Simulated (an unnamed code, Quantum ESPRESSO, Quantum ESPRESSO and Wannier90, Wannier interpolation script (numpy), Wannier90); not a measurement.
## FeCo: intrinsic Hall effects

Aim: the intrinsic anomalous Hall and Nernst conductivities of FeCo, and how far they are converged.

Method: PBE, plane waves, spinors with spin–orbit coupling; Wannier interpolation, in Quantum ESPRESSO and Wannier90.

## (1) The starting structure

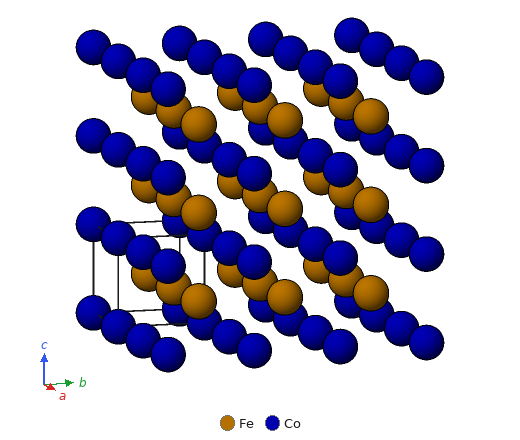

The cell as given, slightly off an axis (iron orange, cobalt blue). 3×3×3 cells are drawn. Some periodic images of atoms are drawn too.

The cell is taken from the Crystallography Open Database. 

## (2) The state with spin–orbit coupling

Anomalous and spin Hall currents need spin–orbit coupling here, so the states are spinors from the start. The run fixes the density and the energy scale for the windows of the Wannier step. With the coupling on, the direction of the moments lowers the symmetry and decides which components may be finite.

Starting order: parallel moments, majority spin along (0.58, 0.58, 0.58).

Input file scf.in:

```
&control
  calculation = 'scf', prefix = 'w', outdir = './tmp', pseudo_dir = './pseudo'
/
&system
  ibrav = 0, nat = 2, ntyp = 2
  ecutwfc = 82
  occupations = 'smearing', smearing = 'fd', degauss = 0.003675
  nbnd = 55
  noncolin = .true., lspinorb = .true.
  starting_magnetization(1) = 0.262, angle1(1) = 54.7356, angle2(1) = 45.0000
  starting_magnetization(2) = 0.159, angle1(2) = 54.7356, angle2(2) = 45.0000
/
&electrons
  conv_thr = 1e-09, mixing_beta = 0.4, mixing_mode = 'plain', electron_maxstep = 100
/
CELL_PARAMETERS angstrom
 2.85700000 0.00000000 0.00000000
 0.00000000 2.85700000 0.00000000
 0.00000000 0.00000000 2.85700000
ATOMIC_SPECIES
 Fe 1.0 Fe.upf
 Co 1.0 Co.upf
ATOMIC_POSITIONS crystal
 Fe 0.50000000 0.50000000 0.50000000
 Co 0.00000000 0.00000000 0.00000000
K_POINTS automatic
 7 7 7 0 0 0
```

Run with:

```sh
> OMP_NUM_THREADS=1 mpirun -n 4 pw.x -nk 4 -in scf.in > scf.out
```

Log:

```text
[excerpt: banner, timings and solver notes left out]
Program PWSCF v.7.5 starts
     bravais-lattice index     =            0
     lattice parameter (alat)  =       5.3989  a.u.
     unit-cell volume          =     157.3719 (a.u.)^3
     number of atoms/cell      =            2
     number of atomic types    =            2
     number of electrons       =        33.00
     number of Kohn-Sham states=           55
     kinetic-energy cutoff     =      82.0000  Ry
     charge density cutoff     =     328.0000  Ry
     scf convergence threshold =      1.0E-09
     mixing beta               =       0.4000
     number of iterations used =            8  plain     mixing
     Exchange-correlation= PBE
                           (   1   4   3   4   0   0   0)
     Noncollinear calculation with spin-orbit
     celldm(1)=   5.398948  celldm(2)=   0.000000  celldm(3)=   0.000000
     celldm(4)=   0.000000  celldm(5)=   0.000000  celldm(6)=   0.000000
     crystal axes: (cart. coord. in units of alat)
               a(1) = (   1.000000   0.000000   0.000000 )
               a(2) = (   0.000000   1.000000   0.000000 )
               a(3) = (   0.000000   0.000000   1.000000 )
     reciprocal axes: (cart. coord. in units 2 pi/alat)
               b(1) = (  1.000000  0.000000  0.000000 )
               b(2) = (  0.000000  1.000000  0.000000 )
               b(3) = (  0.000000  0.000000  1.000000 )
     PseudoPot. # 1 for Fe read from file:
     ./pseudo/Fe.upf
     Pseudo is Norm-conserving + core correction, Zval = 16.0
     Generated using ONCVPSP code by D. R. Hamann
     PseudoPot. # 2 for Co read from file:
     ./pseudo/Co.upf
     Pseudo is Norm-conserving + core correction, Zval = 17.0
     Generated using ONCVPSP code by D. R. Hamann
     atomic species   valence    mass     pseudopotential
     Fe               16.00     1.00000     Fe( 1.00)
     Co               17.00     1.00000     Co( 1.00)
     12 Sym. Ops., with inversion, found
   Cartesian axes
     site n.     atom                  positions (alat units)
         1        Fe     tau(   1) = (   0.5000000   0.5000000   0.5000000  )
         2        Co     tau(   2) = (   0.0000000   0.0000000   0.0000000  )
     number of k points=    44  Fermi-Dirac smearing, width (Ry)=  0.0037
                       cart. coord. in units 2pi/alat
        k(    1) = (   0.0000000   0.0000000   0.0000000), wk =   0.0029155
        k(    2) = (   0.0000000   0.0000000   0.1428571), wk =   0.0174927
[... cut ...]
    15.9150  15.9237  16.3370  16.3811  16.4012  16.4727  16.4928  16.5788
    19.0060  19.0389  19.5825  19.8921  20.7857  22.2024  22.3152  23.3922
    24.7684  25.9380  26.3587  27.2917  28.5777  29.2269  30.5593  31.1361
    31.3610  31.8689  33.3563  33.9002  46.5772  46.6353  47.6821
          k = 0.2857 0.4286-0.4286 (  1968 PWs)   bands (ev):
   -77.9391 -76.0248 -70.6022 -67.4555 -42.1674 -41.7075 -40.6801 -39.4721
   -39.0105 -38.6556 -37.4125 -36.9472 -36.2592 -33.8204 -33.3530 -32.9736
    13.5776  13.8804  14.1351  14.1983  15.0697  15.0887  15.1071  15.3117
    15.9095  15.9292  16.3367  16.3786  16.4073  16.4647  16.4982  16.5789
    19.0061  19.0378  19.5830  19.8920  20.7860  22.2024  22.3152  23.3920
    24.7684  25.9380  26.3587  27.2918  28.5777  29.2270  30.5602  31.1309
    31.3660  31.8682  33.3563  33.9002  46.5772  46.6355  47.6821
          k =-0.4286 0.4286 0.4286 (  1944 PWs)   bands (ev):
   -77.9381 -76.0238 -70.6006 -67.4538 -42.1696 -41.7096 -40.6824 -39.4744
   -39.0128 -38.6583 -37.4187 -36.9538 -36.2655 -33.8271 -33.3601 -32.9808
    13.9527  14.1281  14.1327  14.6056  14.6230  14.6416  15.5936  15.7745
    15.7832  15.9726  16.1862  16.1919  16.3928  16.3958  16.4397  16.4472
    19.0248  19.0262  19.9043  19.9056  22.7032  23.9458  24.6784  24.6951
    25.6726  25.6790  26.5940  27.3236  27.4730  27.4995  28.2868  28.3102
    28.7158  29.2836  30.3801  31.0287  51.3738  51.3818  51.4121
     the Fermi energy is    18.4146 ev
!    total energy              =    -556.69030471 Ry
     estimated scf accuracy    <          6.5E-10 Ry
     smearing contrib. (-TS)   =      -0.00072982 Ry
     internal energy E=F+TS    =    -556.68957489 Ry
     The total energy is F=E-TS. E is the sum of the following terms:
     one-electron contribution =    -238.00832697 Ry
     hartree contribution      =     140.18198806 Ry
     xc contribution           =     -91.64716655 Ry
     ewald contribution        =    -367.21606944 Ry
     total magnetization       =     2.63     2.63     2.63 Bohr mag/cell
     absolute magnetization    =     4.89 Bohr mag/cell
     convergence has been achieved in  12 iterations
     XML data file, charge density, pseudopotentials, collected wavefunctions
     Called by init_run:
     Called by electrons:
     Called by c_bands:
     Called by *egterg:
     Called by h_psi:
                                        0.00s GPU  (     455 calls)
     General routines
     Parallel routines
=------------------------------------------------------------------------------=
   JOB DONE.
=------------------------------------------------------------------------------=
=------------------------------------------------------------------------------=
   JOB DONE.
=------------------------------------------------------------------------------=
```

Run time: 30 s. Hardware: 4 MPI ranks of Arm Neoverse V2, shared host; 2 min of CPU time.

This step gave:

```
Fermi energy           : 18.41 eV
magnetization          : 2.63, 2.63, 2.63 μB
absolute magnetization : 4.89 μB
```

Spin moment in the sphere by atom:

| atom | x (μB) | y (μB) | z (μB) | size |
| --- | --- | --- | --- | --- |
| Fe1 | 1.66 | 1.66 | 1.66 | 2.87 |
| Co2 | 1.05 | 1.05 | 1.05 | 1.82 |

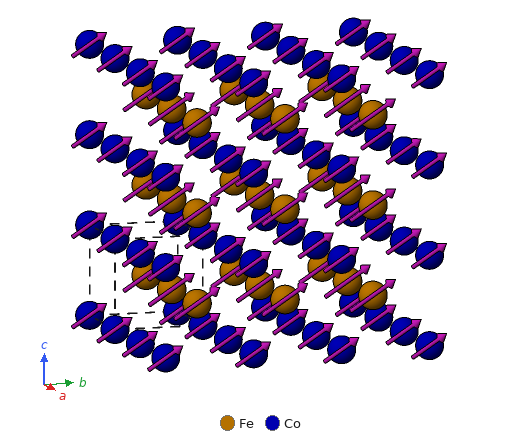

Spin moment in the sphere as arrows, the longest 2.87 μB. 3×3×3 cells are drawn. Some periodic images of atoms are drawn too.

The run ends ferromagnetic, in the typed pattern.

## (3) Reference path

A path that lies mostly off the mesh serves as the test of the interpolation.

Input file bands.in:

```
&control
  calculation = 'bands', prefix = 'w', outdir = './tmp', pseudo_dir = './pseudo', verbosity = 'low'
/
&system
  ibrav = 0, nat = 2, ntyp = 2
  ecutwfc = 82
  occupations = 'smearing', smearing = 'fd', degauss = 0.003675
  nbnd = 55
  noncolin = .true., lspinorb = .true.
  starting_magnetization(1) = 0.262, angle1(1) = 54.7356, angle2(1) = 45.0000
  starting_magnetization(2) = 0.159, angle1(2) = 54.7356, angle2(2) = 45.0000
/
&electrons
  conv_thr = 1e-09, mixing_beta = 0.4, mixing_mode = 'plain', electron_maxstep = 100, diago_full_acc = .true.
/
CELL_PARAMETERS angstrom
 2.85700000 0.00000000 0.00000000
 0.00000000 2.85700000 0.00000000
 0.00000000 0.00000000 2.85700000
ATOMIC_SPECIES
 Fe 1.0 Fe.upf
 Co 1.0 Co.upf
ATOMIC_POSITIONS crystal
 Fe 0.50000000 0.50000000 0.50000000
 Co 0.00000000 0.00000000 0.00000000
K_POINTS crystal_b
6
 0.00000000 0.00000000 0.00000000 10
 0.00000000 0.50000000 0.00000000 10
 0.50000000 0.50000000 0.00000000 10
 0.00000000 0.00000000 0.00000000 10
 0.50000000 0.50000000 0.50000000 10
 0.00000000 0.50000000 0.00000000 10
```

Run with:

```sh
> OMP_NUM_THREADS=1 mpirun -n 4 pw.x -nk 4 -in bands.in > bands.out
```

Log:

```text
[excerpt: banner, timings and solver notes left out]
[banner, memory and clock lines left out]
     bravais-lattice index     =            0
     lattice parameter (alat)  =       5.3989  a.u.
     unit-cell volume          =     157.3719 (a.u.)^3
     number of atoms/cell      =            2
     number of atomic types    =            2
     number of electrons       =        33.00
     number of Kohn-Sham states=           55
     kinetic-energy cutoff     =      82.0000  Ry
     charge density cutoff     =     328.0000  Ry
     Exchange-correlation= PBE
[...]
-77.9428 -76.0289 -70.6094 -67.4636 -42.1529 -41.6922 -40.6626 -39.4547
   -38.9925 -38.6362 -37.3943 -36.9269 -36.2363 -33.7980 -33.3283 -32.9458
    12.9861  13.0793  13.4835  13.6359  14.4563  14.6426  15.3885  15.4255
    15.7304  15.7742  16.0918  16.3656  16.7429  17.2271  17.2951  17.2970
    17.4159  17.5482  18.0395  18.1332  18.1650  19.1316  19.5477  20.5073
    33.9947  34.0866  34.1477  34.2350  34.5755  34.6024  34.6661  34.7358
    34.8208  34.9487  34.9536  35.7497  36.7390  37.1087  37.2146
     XML data file, pseudopotentials, collected wavefunctions
                                        0.00s GPU  (     458 calls)
                                        0.00s GPU  (     458 calls)
```

Wall time 21 s (4 MPI ranks).

## (4) States on the Wannier mesh

This interface needs every point of a uniform mesh, without symmetry, and many empty states for the outer window.

Input file nscf.in:

```
&control
  calculation = 'nscf', prefix = 'w', outdir = './tmp', pseudo_dir = './pseudo', verbosity = 'low'
/
&system
  ibrav = 0, nat = 2, ntyp = 2
  ecutwfc = 82
  occupations = 'smearing', smearing = 'fd', degauss = 0.003675
  nbnd = 90
  noncolin = .true., lspinorb = .true.
  starting_magnetization(1) = 0.262, angle1(1) = 54.7356, angle2(1) = 45.0000
  starting_magnetization(2) = 0.159, angle1(2) = 54.7356, angle2(2) = 45.0000
  nosym = .true., noinv = .true.
/
&electrons
  conv_thr = 1e-09, mixing_beta = 0.4, mixing_mode = 'plain', electron_maxstep = 100, diago_full_acc = .true.
/
CELL_PARAMETERS angstrom
 2.85700000 0.00000000 0.00000000
 0.00000000 2.85700000 0.00000000
 0.00000000 0.00000000 2.85700000
ATOMIC_SPECIES
 Fe 1.0 Fe.upf
 Co 1.0 Co.upf
ATOMIC_POSITIONS crystal
 Fe 0.50000000 0.50000000 0.50000000
 Co 0.00000000 0.00000000 0.00000000
K_POINTS crystal
125
 0.0000000000 0.0000000000 0.0000000000 0.00800000
 0.0000000000 0.0000000000 0.2000000000 0.00800000
 0.0000000000 0.0000000000 0.4000000000 0.00800000
 ... (the rest of the uniform mesh)
```

Run with:

```sh
> OMP_NUM_THREADS=1 mpirun -n 4 pw.x -nk 4 -in nscf.in > nscf.out
```

Log:

```text
[excerpt: banner, timings and solver notes left out]
[banner, memory and clock lines left out]
     bravais-lattice index     =            0
     lattice parameter (alat)  =       5.3989  a.u.
     unit-cell volume          =     157.3719 (a.u.)^3
     number of atoms/cell      =            2
     number of atomic types    =            2
     number of electrons       =        33.00
     number of Kohn-Sham states=           90
     kinetic-energy cutoff     =      82.0000  Ry
     charge density cutoff     =     328.0000  Ry
[...]
new r_m :   0.3572 (alat units)  1.9287 (a.u.) for type    2
     The potential is recalculated from file :
     ./tmp/w.save/charge-density
     Starting wfcs are   40 randomized atomic wfcs +   50 random wfcs
     Band Structure Calculation
     End of band structure calculation
     Number of k-points >= 100: set verbosity='high' to print the bands.
     the Fermi energy is    18.4035 ev
     (compare with:    18.4146 eV, computed in scf)
     XML data file, pseudopotentials, collected wavefunctions
                                        0.00s GPU  (    1162 calls)
                                        0.00s GPU  (    1162 calls)
```

Wall time 1.7 min (4 MPI ranks).

## (5) Overlaps, projections and spin matrices

Overlaps between neighbouring points give spreads and the position operator; the spin matrices serve the spin current.

Input file pw2wan.in:

```
&inputpp
  outdir = './tmp', prefix = 'w', seedname = 'w'
  write_mmn = .true., write_amn = .true., write_spn = .true., spn_formatted = .true.
/
```

Run with:

```sh
> OMP_NUM_THREADS=1 mpirun -n 4 pw2wannier90.x -in pw2wan.in > pw2wannier90.out
```

Log:

```text
[excerpt: banner, timings and solver notes left out]
[banner, memory and clock lines left out]
     Reading nscf_save data
     ./tmp/w.save/
     IMPORTANT: XC functional enforced from input :
     Exchange-correlation= PBE
                           (   1   4   3   4   0   0   0)
     Any further DFT definition will be discarded
     Please, verify this is what you really want
     Reading collected, re-writing distributed wavefunctions
      Spin CASE ( non-collinear )
  Wannier mode is: standalone
  -----------------
  *** Reading nnkp
  -----------------
[...]
0.500000    0.500000    0.500000  1  1  1    1.000000
[... cut ...]
  *** Compute  A projections
  Number of local k points =      125
  AMN calculated
  ---------------
  *** Compute  M
  ---------------
  Number of local k points =      125
  MMN calculated
  ------------------
  *** Compute  Spin
  ------------------
  Number of local k points =      125
  SPIN calculated
  *** Orbital terms are not computed
  *** SHC terms are not computed
  ----------------
  *** Write bands
  ----------------
  *** Plot info is not printed
  *** Parity info is not printed
  ------------
  *** Stop pp
  ------------
     Internal routines:
     Internal routines:
```

It took 29 s on 4 MPI ranks; 1.9 min of CPU time.

## (6) Wannier90

The subspace is chosen for smoothness across the zone with the frozen states kept; with no localisation steps the functions are the projections of the trial orbitals on that subspace.

Input file w.win:

```
num_wann = 36
num_bands = 74
exclude_bands = 1-16
dis_win_max = 68.37
dis_froz_max = 21.41
dis_num_iter = 100
dis_conv_tol = 1e-7
dis_mix_ratio = 0.8
num_iter = 0
conv_tol = 1e-6
conv_window = 4
num_print_cycles = 50
guiding_centres = true
spinors = true
spn_formatted = true
write_u_matrices = true
begin projections
f=0.500000,0.500000,0.500000:s;p;d
f=0.000000,0.000000,0.000000:s;p;d
end projections
begin unit_cell_cart
ang
 2.85700000 0.00000000 0.00000000
 0.00000000 2.85700000 0.00000000
 0.00000000 0.00000000 2.85700000
end unit_cell_cart
begin atoms_frac
Fe 0.50000000 0.50000000 0.50000000
Co 0.00000000 0.00000000 0.00000000
end atoms_frac
mp_grid = 5 5 5
begin kpoints
 0.0000000000 0.0000000000 0.0000000000
 0.0000000000 0.0000000000 0.2000000000
 0.0000000000 0.0000000000 0.4000000000
 ... (the rest of the uniform mesh)
end kpoints
```

Run with:

```sh
> OMP_NUM_THREADS=1 mpirun -n 4 wannier90.x w > wannier90.out
```

Log:

```text
[excerpt: banners, tables of k-points and intermediate centres left out]
                                    SYSTEM
                                    ------
                              Lattice Vectors (Ang)
                    a_1     2.857000   0.000000   0.000000
                    a_2     0.000000   2.857000   0.000000
                    a_3     0.000000   0.000000   2.857000
                   Unit Cell Volume:      23.32012  (Ang^3)
                        Reciprocal-Space Vectors (Ang^-1)
                    b_1     2.199225   0.000000   0.000000
                    b_2     0.000000   2.199225   0.000000
                    b_3     0.000000   0.000000   2.199225
 *----------------------------------------------------------------------------*
 |   Site       Fractional Coordinate          Cartesian Coordinate (Ang)     |
 +----------------------------------------------------------------------------+
 | fe   1   0.50000   0.50000   0.50000   |    1.42850   1.42850   1.42850    |
 | co   1   0.00000   0.00000   0.00000   |    0.00000   0.00000   0.00000    |
 *----------------------------------------------------------------------------*
                                ------------
                                K-POINT GRID
                                ------------
             Grid size =  5 x  5 x  5      Total points =  125
 *---------------------------------- MAIN ------------------------------------*
 |  Number of Wannier Functions               :                36             |
 |  Number of Objective Wannier Functions     :                36             |
 |  Number of input Bloch states              :                74             |
[... cut ...]
  WF centre and spread    4  (  1.428500,  1.428500,  1.428500 )     1.62125094
  WF centre and spread    5  (  1.428500,  1.428500,  1.428500 )     1.59664468
  WF centre and spread    6  (  1.428500,  1.428500,  1.428500 )     1.62123371
  WF centre and spread    7  (  1.428500,  1.428500,  1.428500 )     1.59664468
  WF centre and spread    8  (  1.428500,  1.428500,  1.428500 )     1.62123371
  WF centre and spread    9  (  1.428500,  1.428500,  1.428500 )     0.52353267
  WF centre and spread   10  (  1.428500,  1.428500,  1.428500 )     0.56128095
  WF centre and spread   11  (  1.428500,  1.428500,  1.428500 )     0.52427709
  WF centre and spread   12  (  1.428500,  1.428500,  1.428500 )     0.54717157
  WF centre and spread   13  (  1.428500,  1.428500,  1.428500 )     0.52427709
  WF centre and spread   14  (  1.428500,  1.428500,  1.428500 )     0.54717157
  WF centre and spread   15  (  1.428500,  1.428500,  1.428500 )     0.52352566
  WF centre and spread   16  (  1.428500,  1.428500,  1.428500 )     0.56128794
  WF centre and spread   17  (  1.428500,  1.428500,  1.428500 )     0.52427587
  WF centre and spread   18  (  1.428500,  1.428500,  1.428500 )     0.54717278
  WF centre and spread   19  (  0.000000,  0.000000, -0.000000 )     1.61138319
  WF centre and spread   20  (  0.000000,  0.000000, -0.000000 )     1.61989132
  WF centre and spread   21  (  0.000000, -0.000000,  0.000000 )     1.54799844
  WF centre and spread   22  ( -0.000000,  0.000000,  0.000000 )     1.56071721
  WF centre and spread   23  (  0.000000,  0.000000,  0.000000 )     1.54803731
  WF centre and spread   24  (  0.000000, -0.000000, -0.000000 )     1.56067837
  WF centre and spread   25  ( -0.000000, -0.000000, -0.000000 )     1.54803731
  WF centre and spread   26  ( -0.000000, -0.000000, -0.000000 )     1.56067837
  WF centre and spread   27  (  0.000000,  0.000000,  0.000000 )     0.49373140
  WF centre and spread   28  ( -0.000000, -0.000000,  0.000000 )     0.51726210
  WF centre and spread   29  (  0.000000,  0.000000, -0.000000 )     0.50770534
  WF centre and spread   30  (  0.000000, -0.000000, -0.000000 )     0.51868069
  WF centre and spread   31  ( -0.000000,  0.000000, -0.000000 )     0.50770534
  WF centre and spread   32  (  0.000000,  0.000000,  0.000000 )     0.51868069
  WF centre and spread   33  (  0.000000, -0.000000, -0.000000 )     0.49373278
  WF centre and spread   34  (  0.000000,  0.000000,  0.000000 )     0.51726072
  WF centre and spread   35  ( -0.000000,  0.000000, -0.000000 )     0.50770662
  WF centre and spread   36  ( -0.000000,  0.000000,  0.000000 )     0.51867941
  Sum of centres and spreads ( 25.713000, 25.713000, 25.713000 )    36.04904452
         Spreads (Ang^2)       Omega I      =    19.668076856
        ================       Omega D      =     0.000003084
                               Omega OD     =    16.380964576
    Final Spread (Ang^2)       Omega Total  =    36.049044517
 Writing checkpoint file w.chk... done
 *---------------------------------------------------------------------------*
 |                               PLOTTING                                    |
 *---------------------------------------------------------------------------*
 *===========================================================================*
 *===========================================================================*
 All done: wannier90 exiting
```

Read from the output:

| Property | Result |
| --- | --- |
| gauge-invariant spread | 19.67 Å² |
| diagonal spread | 3.08e-6 Å² |
| off-diagonal spread | 16.38 Å² |
| total spread | 36.05 Å² |

(Part 1 of 2 ends here.)

[Logs and program files are shortened in this print: banners, set-up blocks, solver, clock and traceback lines can be left out without a mark of their own.]

[Logs are printed without paths, hosts, clocks, repeated set-up lines and the standing remarks that a program may print on its own settings, such as how far it seeks lower states.]

[Hosts, paths, dates, database ids (printed as entryN), source tags and the programs' standing remarks are cut or masked in the printed files.]

[Where a cell is said to come from a database of computed structures, the database is the Materials Project.]

[Lattice constants of own cells that a recipe calls measured were typed without a cited source.]
